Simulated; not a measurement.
# KNiF3: parallel and opposed starts

Does KNiF3 prefer parallel or opposed moments?

Main program and level: unnamed code; PBEsol with U = 6 eV on Ni d; plane-wave spin-polarised DFT, collinear, default PAW files, self-consistent single point.

The database entry behind the starting cell differs from later determinations by our own check (about 0.35 % short), so it need not match the best structure at ambient conditions.

### Step 1. Set-up

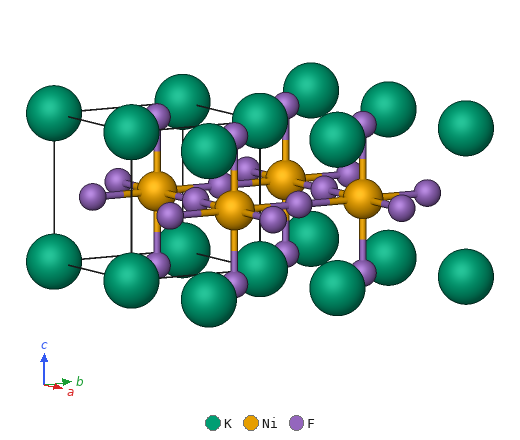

The starting structure, seen from a free direction (potassium teal, nickel orange, fluorine purple). 2×2×1 cells are drawn. Some periodic images of atoms are drawn too.

### Step 2. Run 1 (ferro +)

A self-consistent run from these starting moments shows which magnetic state they lead to.

All moments start parallel, the simplest order.

Input file input.yaml:

```yaml
crystal:
  lattice:
    - [4.0, 0.0, 0.0]
    - [0.0, 4.0, 0.0]
    - [0.0, 0.0, 4.0]
  atoms:
    - { symbol: K, position: [0.0, 0.0, 0.0] }
    - { symbol: Ni, position: [0.5, 0.5, 0.5], spin: 2.0 }
    - { symbol: F, position: [0.5, 0.5, 0.0] }
    - { symbol: F, position: [0.0, 0.5, 0.5] }
    - { symbol: F, position: [0.5, 0.0, 0.5] }
magnetization:
  spin_polarized: true
kpoints:
  mp_grid: { grid: [8, 8, 8] }
hamiltonian:
  xc: pbesol
  hubbard: { sites: [{ species: Ni, l: d, u_eff: 6.0 }] }
scf:
  occupations: { method: fermi_dirac, width: 0.1 }
checkpoint:
  write: ground.run
  compress: false
  write_wavefunctions: false
  write_every: 100000
```

Run with:

```bash
dft run input.yaml --threads 8 --pin off --max-ram 15360MiB --backend cpu --events-out ev --progress --plain --runs-dir out
```

Numbers of over 12 decimals in the logs are rounded to 6 here.

The log of the run:

```text
K: projections on atomic orbitals take those of the free atom [Ne] 3s2 3p6 4s1, of charge +0.00 (hamiltonian.pseudopotentials.projection_atoms); the dataset's partial waves leave at most 2.3e-7 of an orbital's norm unspanned inside its sphere
Ni: projections on atomic orbitals take those of the free atom [Ne] 3s2 3p6 3d8 4s2, of charge +0.00 (hamiltonian.pseudopotentials.projection_atoms); the dataset's partial waves leave at most 1.6e-6 of an orbital's norm unspanned inside its sphere
F: projections on atomic orbitals take those of the free atom [He] 2s2 2p5, of charge +0.00 (hamiltonian.pseudopotentials.projection_atoms); the dataset's partial waves leave at most 1.6e-8 of an orbital's norm unspanned inside its sphere
Engine: dft, aarch64-unknown-linux-gnu
Pseudopotentials: kind: paw
Pseudopotential: K, paw, valence charge 9, recommended cutoff 420 eV (normal), K.paw
Pseudopotential: Ni, paw, valence charge 18, recommended cutoff 420 eV (normal), Ni.paw
Pseudopotential: F, paw, valence charge 7, recommended cutoff 420 eV (normal), F.paw
Functional definition: PBEsol
  exchange = pbesol_x
  correlation = pbesol_c
Crystal: 5 atoms, lattice volume = 64.000 Å³
Basis set: ecut = 420 eV, 1237 PW (Γ)
Bands: 30, of which v1, the nominal top of the filled ones, is band 24 counted from 1 (23 counted from 0)
Symmetry: 48 space group operations
Space group: Pm-3m (ITA 221), of the structure as read, at distance tolerance 4.0e-5 Å
Magnetic group: BNS 221.92 (UNI 1594), of the structure as read, at distance tolerance 4.0e-5 Å
k-points: 35 of 512
Non-local potential: K, projectors of the file, l = 0: 3, l = 1: 2, l = 2: 2
Non-local potential: Ni, projectors of the file, l = 0: 3, l = 1: 2, l = 2: 3, l = 3: 1
Non-local potential: F, projectors of the file, l = 0: 2, l = 1: 2, l = 2: 1
PAW form: soft (Blöchl's): semilocal exchange-correlation on the pseudo side does not see the compensation charge
PAW frozen core: K, regenerated for the run's functional, and the local potential with it (the file was generated under x = pbe(κ = 0.804, μ = 0.219515), c = pbe(β = 0.066725))
PAW frozen core: Ni, regenerated for the run's functional, and the local potential with it (the file was generated under x = pbe(κ = 0.804, μ = 0.219515), c = pbe(β = 0.066725))
PAW frozen core: F, regenerated for the run's functional, and the local potential with it (the file was generated under x = pbe(κ = 0.804, μ = 0.219515), c = pbe(β = 0.066725))
PAW one-centre angular grid: K, 110 points (default); XC on 64 Gauss nodes
PAW one-centre angular grid: Ni, 590 points (default); XC on 64 Gauss nodes
PAW one-centre angular grid: F, 110 points (default); XC on 64 Gauss nodes
Initial density: superposition of atomic densities (chi_scale 0.1, normalization cell, long waves kept (reshape's long-wave potential 0.00 eV rms))
Starting moments: Σ|m| = 2 μB on 1 of 5 sites
Initial wavefunctions: pseudopotential atomic-orbital guess
Functional: x = pbesol(κ = 0.804, μ = 0.123457), c = pbesol(β = 0.046)
SCF iter   1: F=—  HF=-9741.644640 eV  |F-HF|=—  |Δ(HF+E_count)|=         —  Δρ=3.31e-1 (↑1.45e-1 ↓3.31e-1)  dr2=1.06e2  dr2_m=7.34e0  M=0.354 μB ∫|m|=0.364 μB  β_m=0.30  ethr=3.10e-3  ⟨swp⟩=6.3  Hψ=9151  notcnv=0
preconditioner: auto → Kerker (q_TF=auto, 2.601 Å⁻¹)  [metal: Δε(μ)=0.006 eV  Ē_g=15.413 eV  σ=0.100 eV  W_gap=0.02  n_scr=18 (ndim 8)  ℏωp=28.6 eV  f_vac=0.014  D(μ)=6.68/eV (n_scr^D=80)]
spin=Collinear: Kerker preconditioning applied to the charge; magnetization (m = ρ↑ − ρ↓) channel mixes plain (no charge-response kernel on spin).
SCF iter   2: F=—  HF=-9722.413312 eV  |F-HF|=—  |Δ(HF+E_count)|=    1.92e1  Δρ=5.74e-2 (↑3.64e-2 ↓5.74e-2)  dr2=4.05e0  dr2_m=2.91e-1  M=1.231 μB ∫|m|=1.234 μB  β_m=0.30  ethr=3.10e-3  ⟨swp⟩=3.7  Hψ=5825  notcnv=0  defer=70
SCF iter   3: F=—  HF=-9721.858093 eV  |F-HF|=—  |Δ(HF+E_count)|=   5.55e-1  Δρ=4.56e-2 (↑2.63e-2 ↓4.56e-2)  dr2=1.24e0  dr2_m=3.22e-1  M=1.671 μB ∫|m|=1.683 μB  β_m=1.00  ethr=3.10e-3  ⟨swp⟩=2.6  Hψ=4084  notcnv=0  defer=70
SCF iter   4: F=—  HF=-9722.301461 eV  |F-HF|=—  |Δ(HF+E_count)|=   4.43e-1  Δρ=2.56e-2 (↑2.32e-2 ↓2.56e-2)  dr2=2.59e-1  dr2_m=2.78e-1  M=1.995 μB ∫|m|=2.020 μB  β_m=1.00  ethr=2.59e-3  ⟨swp⟩=3.4  Hψ=4636  notcnv=0  defer=71
SCF iter   5: F=—  HF=-9722.958607 eV  |F-HF|=—  |Δ(HF+E_count)|=   6.57e-1  Δρ=1.47e-2 (↑6.00e-3 ↓1.47e-2)  dr2=2.18e-1  dr2_m=1.91e-2  M=2.000 μB ∫|m|=2.034 μB  β_m=1.00  ethr=5.39e-4  ⟨swp⟩=2.4  Hψ=4323  notcnv=0  defer=70
SCF iter   6: F=—  HF=-9723.371192 eV  |F-HF|=—  |Δ(HF+E_count)|=   4.13e-1  Δρ=7.18e-3 (↑5.11e-3 ↓7.18e-3)  dr2=1.15e-1  dr2_m=1.54e-3  M=2.000 μB ∫|m|=2.032 μB  β_m=0.30  ethr=4.55e-4  ⟨swp⟩=2.1  Hψ=2764  notcnv=0  defer=69
Mixer restart at iter 6: flushing history
spin-set hold released at iteration 6 (site moments contracting): the magnetisation degrees of freedom join the quasi-Newton model from the next iteration; the mixer history was flushed
SCF iter   7: F=—  HF=-9723.636729 eV  |F-HF|=—  |Δ(HF+E_count)|=   2.66e-1  Δρ=6.33e-3 (↑3.27e-3 ↓6.33e-3)  dr2=8.17e-2  dr2_m=3.27e-3  M=2.000 μB ∫|m|=2.033 μB  β_m=0.65  ethr=2.39e-4  ⟨swp⟩=1.2  Hψ=2428  notcnv=0  defer=68
SCF iter   8: F=—  HF=-9723.909585 eV  |F-HF|=—  |Δ(HF+E_count)|=   2.73e-1  Δρ=2.48e-3 (↑1.97e-3 ↓2.48e-3)  dr2=2.17e-2  dr2_m=8.43e-4  M=2.000 μB ∫|m|=2.031 μB  β_m=0.70  ethr=1.70e-4  ⟨swp⟩=2.4  Hψ=4484  notcnv=0  defer=70
SCF iter   9: F=—  HF=-9723.904509 eV  |F-HF|=—  |Δ(HF+E_count)|=   5.08e-3  Δρ=1.71e-3 (↑1.71e-3 ↓1.50e-3)  dr2=8.64e-3  dr2_m=2.16e-5  M=2.000 μB ∫|m|=2.030 μB  β_m=0.83  ethr=4.52e-5  ⟨swp⟩=2.1  Hψ=3317  notcnv=0  defer=72
[...]
iter 16 met the thresholds in force, and the SCF goes on: an eigenvalue changes by 0.20 meV, over its tolerance of 0.06 meV (output.eigenvalues, Limitations)
SCF iter  16: F=-9723.900721 eV  HF=-9723.900721 eV  |F-HF|=2.31e-10  |Δ(HF+E_count)|=   3.96e-8  Δρ=1.44e-6 (↑8.68e-7 ↓1.44e-6)  dr2=2.86e-9  dr2_m=9.71e-11  M=2.000 μB ∫|m|=2.029 μB  β_m=1.00  ethr=2.07e-11  ⟨swp⟩=1.0  Hψ=5776  notcnv=0
Mixer restart at iter 16: flushing history
iter 17 met the thresholds in force, and the SCF goes on: an eigenvalue changes by 0.55 meV, over its tolerance of 0.50 meV (output.eigenvalues, Limitations)
SCF iter  17: F=-9723.900721 eV  HF=-9723.900721 eV  |F-HF|=9.28e-9  |Δ(HF+E_count)|=   3.81e-9  Δρ=2.45e-6 (↑2.09e-6 ↓2.45e-6)  dr2=8.17e-9  dr2_m=3.75e-11  M=2.000 μB ∫|m|=2.029 μB  β_m=1.00  ethr=5.96e-12  ⟨swp⟩=1.0  Hψ=6140  notcnv=0  κ⁻¹=1.0e0(r=1)
iter 18 met the thresholds in force, and the SCF goes on: an eigenvalue changes by 0.09 meV, over its tolerance of 0.06 meV (output.eigenvalues, Limitations)
SCF iter  18: F=-9723.900721 eV  HF=-9723.900721 eV  |F-HF|=5.89e-10  |Δ(HF+E_count)|=   2.53e-9  Δρ=6.84e-7 (↑5.46e-7 ↓6.84e-7)  dr2=5.19e-10  dr2_m=5.26e-12  M=2.000 μB ∫|m|=2.029 μB  β_m=1.00  ethr=5.96e-12  ⟨swp⟩=1.0  Hψ=6164  notcnv=0  κ⁻¹=1.5e-2(r=2)
SCF iter  19: F=-9723.900721 eV  HF=-9723.900721 eV  |F-HF|=2.00e-11  |Δ(HF+E_count)|=  1.60e-10  Δρ=1.18e-7 (↑1.18e-7 ↓9.27e-8)  dr2=1.52e-11  dr2_m=1.44e-13  M=2.000 μB ∫|m|=2.029 μB  ethr=1.08e-12  ⟨swp⟩=1.0  Hψ=5386  notcnv=0
SCF 1 converged in 19 iterations: F = -9723.900721 eV  dr2 = 1.52e-11
  greatest PAW one-centre occupation: 1.002 electrons in one spin orbital (limit 2), on the Ni atom at site 1 (counted from 0), in its partial waves of l = 1
Symmetry: 8 space group operations
k-points: 90 of 512
Initial density: read from a saved state, or passed on in memory by an earlier SCF of this step, an earlier step, the calling program or the single point that the run made first
Starting moments: Σ|m| = 2 μB on 1 of 5 sites; this step starts from the density that it was given
Initial wavefunctions: those read from a saved state, or passed on in memory by an earlier step or the calling program
iter 1 solved again at ethr=1.00e-12 eV; its pass at ethr=2.08e-6 eV (dr2=1.53e-11 eV) is discarded
SCF iter   1: F=—  HF=-9723.900721 eV  |F-HF|=—  |Δ(HF+E_count)|=         —  Δρ=1.18e-7 (↑1.18e-7 ↓9.34e-8)  dr2=1.53e-11  dr2_m=1.43e-13  M=2.000 μB ∫|m|=2.029 μB  ethr=1.00e-12  ⟨swp⟩=1.0  Hψ=26470  notcnv=0
preconditioner: auto → Resta (q_TF=auto, 2.601 Å⁻¹)  ε∞=4.0  [insulator: Δε(μ)=3.919 eV  Ē_g=17.091 eV  σ=0.100 eV  W_gap=1.00  n_scr=18 (ndim 8)  ℏωp=29.4 eV  f_vac=0.046  D(μ)=0.00/eV (n_scr^D=0)  ε∞_Penn≈4.0]
spin=Collinear: Resta preconditioning applied to the charge; magnetization (m = ρ↑ − ρ↓) channel mixes plain (no charge-response kernel on spin).
an SCF along what the orbitals of the run's state read of its open shells (or to have them read: on a GPU, or by another smearing), with 40 of the crystal's symmetry operations given up (90 k-points in place of 35), reached no lower state that the run goes on to. This is no proof of a minimum
SCF converged after 19 iterations
an eigenvalue changed by more than its tolerance at an iteration that met the thresholds in force, so the SCF went on 4 times, its first undamped step at iteration 16: the last check found none over its tolerance
Magnetization: 2.0000 μB (25.0000 up, 23.0000 down)
Absolute magnetization: 2.0276 μB (∫|ρ↑−ρ↓|, with the PAW one-centre terms)
Spin contamination: 0.0014 ħ² per cell (⟨S²⟩ above its minimum at these occupations)
Per-site moments (μB) at R_I (Å): [(-0.000507675, 1.166726), (1.757842, 0.825000), (0.051936, 0.825000), (0.051936, 0.825000), (0.051936, 0.825000)]
Free energy (F): -9723.900721 eV
Harris-Foulkes:  -9723.900721 eV  (|F-HF|=2.00e-11)
Internal energy: -9723.900721 eV  (E = F + TS)
E sigma→0 (E₀):  -9723.900721 eV
Fermi energy:    6.978102 eV
--- Per-component energies (eV) ---
  E_band       = -655.349582
  E_kinetic    = 1146.202241
  E_local      = -7143.415746  (includes V_loc(G=0)·N_el)
  E_nonlocal   = 879.114951
  E_hartree    = 2905.274880
  E_xc         = -450.908701
  E_vxc        = -573.391553  (∫ρ·V_xc dr)
  E_hubbard    = 0.558959  (on-site DFT+U / exact-exchange correction)
  E_vhub       = -23.428159  (the Hubbard potential's part of the band-sum identity)
  E_paw        = -2939.277394  (= ΣΔE_a)
  E_vpaw       = -750.988092  (= ΣTr[D̂ρ^β])
  E_aug_tail   = 0.006664  (compensation charges beyond the density's cutoff)
  E_ewald      = -4121.889077
  E_core_change = 0.432502  (= ΣΔE_core)
  E_smearing   = -0.000000  (= −TS)
  E_closure    = 0.000000  (closes the sum)
  Σ components = -9723.900721   (vs F -9723.900721, Δ=0.00e0)
Occupation matrices written to <dir>
```

Wall time 4.5 s (8 threads of Arm Neoverse V2, shared host); peak memory 0.89 GiB.

Site moment by atom:

| atom | site moment (μB) |
| --- | --- |
| K1 | 0.00 |
| Ni2 | 1.76 |
| F3 | 0.05 |
| F4 | 0.05 |
| F5 | 0.05 |

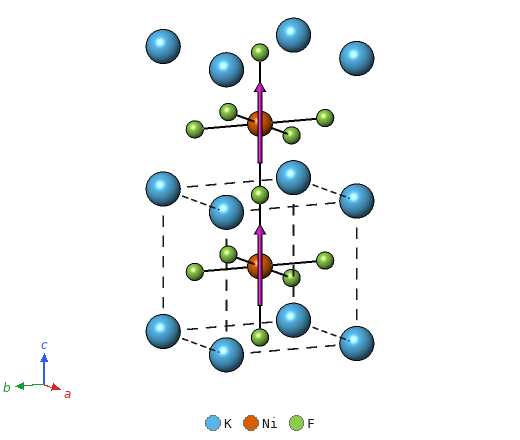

Site moment as arrows, the longest 1.76 μB. Up and down stand for the sign. Arrows give size and sign along the axis of quantisation, drawn up and down the page. 1×1×2 cells are drawn. Some periodic images of atoms are drawn too.

The run ends ferromagnetic, with moments up to 1.76 μB.

### Step 3. Start 2: antiferro q=(1/2,1/2,1/2) +−

Wavevectors q are in fractions of the reciprocal vectors of the first cell as typed.

Opposed moments come next; the k mesh has the same density, so that energies compare.

To compare like with like, the orbital state of the lowest run so far is carried over.

The cell is doubled to 10 atoms to hold this order.

Input file input.yaml:

```yaml
crystal:
  lattice:
    - [8.0, 0.0, 0.0]
    - [4.0, 4.0, 0.0]
    - [4.0, 0.0, 4.0]
  atoms:
    - { symbol: K, position: [0.0, 0.0, 0.0] }
    - { symbol: K, position: [0.5, 0.0, 0.0] }
    - { symbol: Ni, position: [0.75, 0.5, 0.5], spin: 2.0 }
    - { symbol: Ni, position: [0.25, 0.5, 0.5], spin: -2.0 }
    - { symbol: F, position: [0.0, 0.5, 0.0] }
    - { symbol: F, position: [0.5, 0.5, 0.0] }
    - { symbol: F, position: [0.5, 0.5, 0.5] }
    - { symbol: F, position: [0.0, 0.5, 0.5] }
    - { symbol: F, position: [0.0, 0.0, 0.5] }
    - { symbol: F, position: [0.5, 0.0, 0.5] }
magnetization:
  spin_polarized: true
kpoints:
  mp_grid: { grid: [4, 8, 8] }
hamiltonian:
  xc: pbesol
  hubbard:
    occupation_matrices:
      a1_more:
        matrix:
          - [0.9973, 0.0, 0.0, 0.0, 0.0]
          - [0.0, 0.998, 0.0, 0.0, 0.0]
          - [0.0, 0.0, 0.998, 0.0, 0.0]
          - [0.0, 0.0, 0.0, 0.9973, 0.0]
          - [0.0, 0.0, 0.0, 0.0, 0.998]
      a1_less:
        matrix:
          - [0.0968, 0.0, 0.0, 0.0, 0.0]
          - [0.0, 0.998, 0.0, 0.0, 0.0]
          - [0.0, 0.0, 0.998, 0.0, 0.0]
          - [0.0, 0.0, 0.0, 0.0968, 0.0]
          - [0.0, 0.0, 0.0, 0.0, 0.998]
    sites:
      - { site: 2, l: d, u_eff: 6.0, starting_ns: [{ spin: up, occupation_matrix: a1_more }, { spin: down, occupation_matrix: a1_less }] }
      - { site: 3, l: d, u_eff: 6.0, starting_ns: [{ spin: up, occupation_matrix: a1_less }, { spin: down, occupation_matrix: a1_more }] }
scf:
  occupations: { method: fermi_dirac, width: 0.1 }
  lower_state_search: "off"
checkpoint:
  write: ground.run
  compress: false
  write_wavefunctions: false
  write_every: 100000
output:
  write_density: true
  write_potential: true
  elf: true
  volumetric_format: npy
```

The log of the run:

```text
[...]
Crystal: 10 atoms, lattice volume = 128.000 Å³
Basis set: ecut = 420 eV, 2445 PW (Γ)
Bands: 60, of which v1, the nominal top of the filled ones, is band 48 counted from 1 (47 counted from 0)
Symmetry: 48 space group operations
[...]
k-points: 19 of 256
[...]
Starting moments: Σ|m| = 4 μB on 2 of 10 sites
Starting magnetic order: antiferromagnet; a translation exchanges its spin sublattices: spin-degenerate at every k-point
[...]
SCF iter   1: F=—  HF=-19478.574088 eV  |F-HF|=—  |Δ(HF+E_count)|=         —  Δρ=2.50e-1 (↑2.50e-1 ↓2.50e-1)  dr2=2.02e2  dr2_m=1.37e1  M=0.000 μB ∫|m|=0.327 μB  β_m=0.30  ethr=3.10e-3  ⟨swp⟩=6.9  Hψ=4753  notcnv=0  defer=24
[...]
SCF iter  14: F=-19447.944535 eV  HF=-19447.944535 eV  |F-HF|=3.75e-9  |Δ(HF+E_count)|=   2.93e-8  Δρ=1.23e-6 (↑1.23e-6 ↓1.23e-6)  dr2=5.83e-9  dr2_m=4.13e-10  M=0.000 μB ∫|m|=3.806 μB  ethr=1.04e-10  ⟨swp⟩=11.6  Hψ=4309  notcnv=0
SCF 1 converged in 14 iterations: F = -19447.944535 eV  dr2 = 5.83e-9
[...]
SCF converged after 14 iterations
Magnetization: 0.0000 μB (48.0000 up, 48.0000 down)
Absolute magnetization: 3.8042 μB (∫|ρ↑−ρ↓|, with the PAW one-centre terms)
[...]
Per-site moments (μB) at R_I (Å): [(-2.3568858948642566e-16, 1.166726), (2.253029443976092e-16, 1.166726), (1.721553, 0.825000), (-1.721553, 0.825000), (-6.53048558358086e-18, 0.825000), (3.993288783258979e-18, 0.825000), (7.840897895999693e-18, 0.825000), (1.0559196902259994e-16, 0.825000), (8.866205853630306e-18, 0.825000), (-1.6926321546157953e-17, 0.825000)]
Free energy (F): -19447.944535 eV
[...]
Internal energy: -19447.944535 eV  (E = F + TS)
E sigma→0 (E₀):  -19447.944535 eV
Fermi energy:    6.737956 eV
[...]
--- Specified on-site occupations, and those of the state reported ---
  electrons in the specified blocks: 16.3524 specified, 16.4073 found
  site 2 (l=d) ↓: largest change of an orbital's occupation 0.0132; electrons 3.1876 specified, 3.2154 found; spectral distance 0.0187
  site 3 (l=d) ↑: largest change of an orbital's occupation 0.0132; electrons 3.1876 specified, 3.2154 found; spectral distance 0.0187
[...]
--- Band table (eV; the first three rows and the last of 38) ---
  k-point 0 ↑: bands = [... 44 lower, 3.6894, 3.7910, 3.7910, 3.7910, 9.8737, 9.8737, 10.1051, 13.8631, ... 8 higher]
  k-point 1 ↑: bands = [... 44 lower, 3.7387, 3.7655, 3.7824, 3.7824, 9.7803, 9.8738, 10.4128, 13.9743, ... 8 higher]
  k-point 2 ↑: bands = [... 44 lower, 3.6790, 3.7085, 3.8125, 3.8125, 9.5650, 9.8744, 11.2445, 14.0846, ... 8 higher]
  k-point 18 ↓: bands = [... 44 lower, 3.6861, 3.6861, 3.9984, 3.9984, 9.6755, 9.6755, 12.5603, 12.6619, ... 8 higher]
Occupation matrices written to <dir>
```

It took 2.7 s on 8 threads; peak memory 0.84 GiB; 15 s of CPU time.

Site moment by atom:

| atom | site moment (μB) |
| --- | --- |
| K1 | 0.00 |
| K2 | 0.00 |
| Ni3 | 1.72 |
| Ni4 | -1.72 |
| F5 | 0.00 |
| F6 | 0.00 |
| F7 | 0.00 |
| F8 | 0.00 |
| F9 | 0.00 |
| F10 | 0.00 |

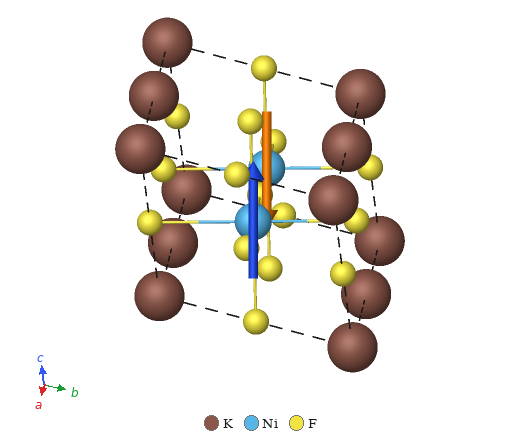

Site moment as arrows, the longest 1.72 μB. Up and down stand for the sign. Arrows give size and sign along the axis of quantisation, drawn up and down the page. The two directions have two colours. Some periodic images of atoms are drawn too.

The run ends antiferromagnetic, with moments up to 1.72 μB, 14.3 meV an atom below the first run in free energy.

(Continued in part 2 of 2.)

[Logs and program files are shortened in this print: banners, set-up blocks, solver, clock and traceback lines can be left out without a mark of their own.]

[Logs are printed without paths, hosts, clocks, repeated set-up lines and the standing remarks that a program may print on its own settings, such as how far it seeks lower states.]

[Hosts, paths, dates, database ids (printed as entryN), source tags and the programs' standing remarks are cut or masked in the printed files.]

[Where a cell is said to come from a database of computed structures, the database is the Materials Project.]
